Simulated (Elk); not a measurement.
**Energy of Ti along an even scaling of the cell**

System: Ti (1 atom in the cell).
Method: Kohn-Sham DFT of a periodic cell, PBEsol, APW+lo converged, no spin polarisation (Elk 11.2.3 (patched build)).

The 6 runs differ only in the geometry, by an even scaling of the cell at fixed fractional positions. The structure derives from an entry of the Crystallography Open Database.

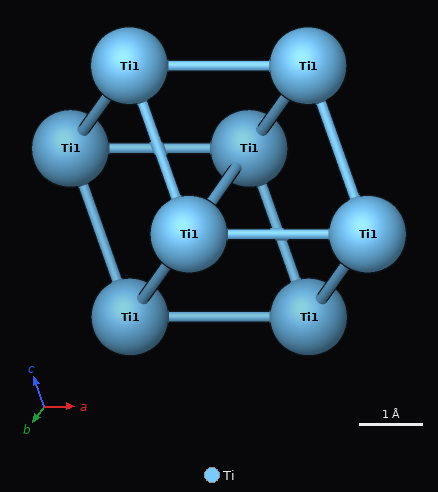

Figure 1. The structure of run 4 (ball-and-stick view of the cell of the calculation, seen at an oblique angle; atoms are numbered from 1 in the order of the input). An atom can appear more than once, as a periodic image.

### Input of run 4
```
tasks
  0

xctype
  22

rgkmax
  10.0

gmaxvr
  20.0

lmaxapw
  10

lmaxo
  8

nrmtscf
  1.5

nxlo
  2

lorbcnd
  .true.

nempty
  8

epspot
  1e-06

epsengy
  1e-05

maxscl
  120

stype
  3

swidth
  0.001837466

tforce
  .true.

sppath
  './'

avec
  -3.12157786157 3.12157786157 3.12157786157
  3.12157786157 -3.12157786157 3.12157786157
  3.12157786157 3.12157786157 -3.12157786157

atoms
  1
  'Ti.in'
  1
  0.0000000000 0.0000000000 0.0000000000   0.000 0.000 0.000

ngridk
  11 11 11
```

Command:
```bash
OMP_NUM_THREADS=2 elk
```

Lattice vectors (Å) and fractional positions of run 4:
```
  -1.651868    1.651868    1.651868
   1.651868   -1.651868    1.651868
   1.651868    1.651868   -1.651868
Ti  0.000000  0.000000  0.000000
```

Run 3 has the same physical settings and fractional positions; its lattice vectors (Å) are:
```
  -1.629986    1.629986    1.629986
   1.629986   -1.629986    1.629986
   1.629986    1.629986   -1.629986
```

### Results, with one run withheld

```tsv
run	volume per atom (Å³)	free energy per atom, from the lowest run given (meV)
1	16.616	0.00
2	16.969	3.92
3	17.323	?
4	18.030	42.33
5	18.383	62.72
6	18.737	86.33
```

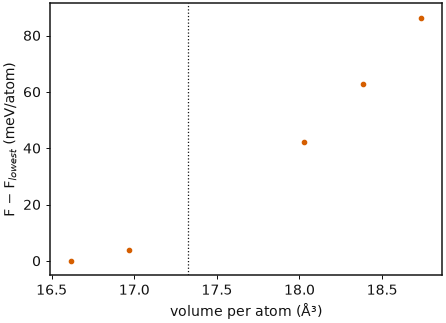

Figure 2. Free energy per atom of the runs given; the dotted line marks run 3.

Estimate the energy of run 3 from the others.

A cubic polynomial in V^(−2/3) (the Birch–Murnaghan form), fitted to the 5 runs given, misses them by at most 0.02 meV per atom. With x = V^(−2/3) − 0.14715 Å⁻², it reads F = 27.191 − 7857.7 x + 5.7003e+05 x² − 8.8485e+05 x³ (meV per atom). At run 3 it gives 12.57 meV per atom, and the run itself gives 12.57. The fit has no minimum inside this range.

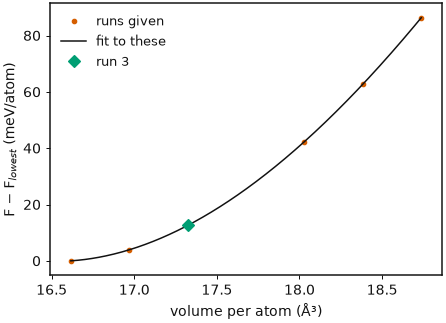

Figure 3. The fit and the withheld run.

### End of the output (run 3)
```
[...]
 Madelung                    :     -1020.4296616756
 xc potential                :     -53.908702215566
 exchange                    :     -40.119332495177
 correlation                 :     -1.0951244911475
 electron entropic           :    -0.79507986703125E-03
 total energy                :     -852.86803268225



Charges :
 core                        :    10.00000000
 valence                     :    12.00000000
 interstitial                :    1.625008269
 muffin-tins (core leakage)
  species : 1 (Ti)
   atom 1                    :    20.37499173     ( -0.7573456120E-06)
 total in muffin-tins        :    20.37499173
 total calculated charge     :    22.00000160
 total charge                :    22.00000000
 error                       :   0.1604467236E-05

┌──────────────────────────────┐
│ Self-consistent loop stopped │
└──────────────────────────────┘

Wrote STATE.OUT

Warning : forces can be off the total's slope at a low rgkmax or by a GGA

Forces :
 species :    1 (Ti)
  atom :    1
   Hellmann-Feynman          :     0.00000000   -0.00000000    0.00000000
   IBS                       :     0.00000000    0.00000000   -0.00000000
   total force               :     0.00000000    0.00000000    0.00000000
   total magnitude           :     0.00000000
```

The program warns: forces can be off the total's slope: 2 to 8 per cent in diamond at rgkmax 7 and under, 4e-4 Ha/bohr in iron by PBE: check them with a larger rgkmax.

Timing: 6 timed runs behind this (PBEsol equation of state) took 19 to 21 s of wall time each (median 20 s), on 2 threads of Arm Neoverse N1. The hosts were shared, so the times are rough.
